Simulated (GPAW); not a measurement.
# What local fields do to Si

Si in the cubic space group Fd3̄m, with a = 5.407 Å. GPAW computed the response with LDA, with local fields in the random-phase approximation (RPA), on a mesh of 16 × 16 × 16 k-points, with Lorentzian lines of 0.20 eV full width, widened afterwards by a Gaussian of 0.30 eV to dampen the ripples of the k-mesh.

An outer field makes the electrons answer unevenly within the cell, and that unevenness acts back on them. Leaving it out gives the dashed curve.

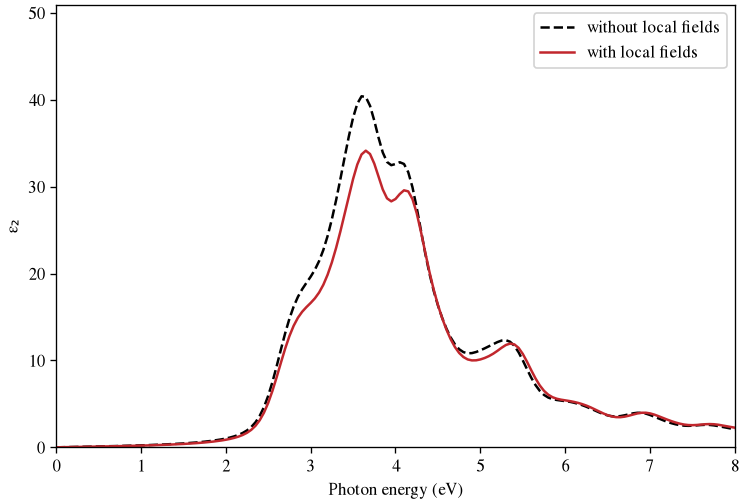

Local fields take the electrons' dielectric constant ε∞ from 13.89 to 12.60, a change of −9.3 %. Over the range shown they shrink the area under ε₂ by 9 %. The tallest peak of ε₂ stays near 3.6 eV while its height goes from 40.4 to 34.1.

Weak waves in the curves can still stem from the k-mesh. Excitons are missing, so measured absorption is stronger near its onset. The smallest gap of all, 0.45 eV on the mesh, is indirect; the weak absorption that sets in there needs phonons and is missing here. LDA as a rule gives too small gaps, so direct absorption probably starts at a higher energy in the real crystal.

The crystal structure behind this run, an ordinary form of Si, was measured under non-ambient conditions.

Wall times in the study that this comes from, which may hold more runs than are used here (GPAW, LDA, Si, 2 atoms, cutoff 450 eV), all on 1 thread of Arm Neoverse V1, shared host:

| run | k-mesh | local-field cutoff | wall time |
| --- | --- | --- | --- |
| SCF | 7×7×7 | – | 3 s |
| states at fixed density | 16×16×16 | – | 54 s |
| dielectric function | 16×16×16 | 60 eV | 7.8 s |

Each time is that of one step. Some steps read the files of earlier runs, which need not all be listed here.
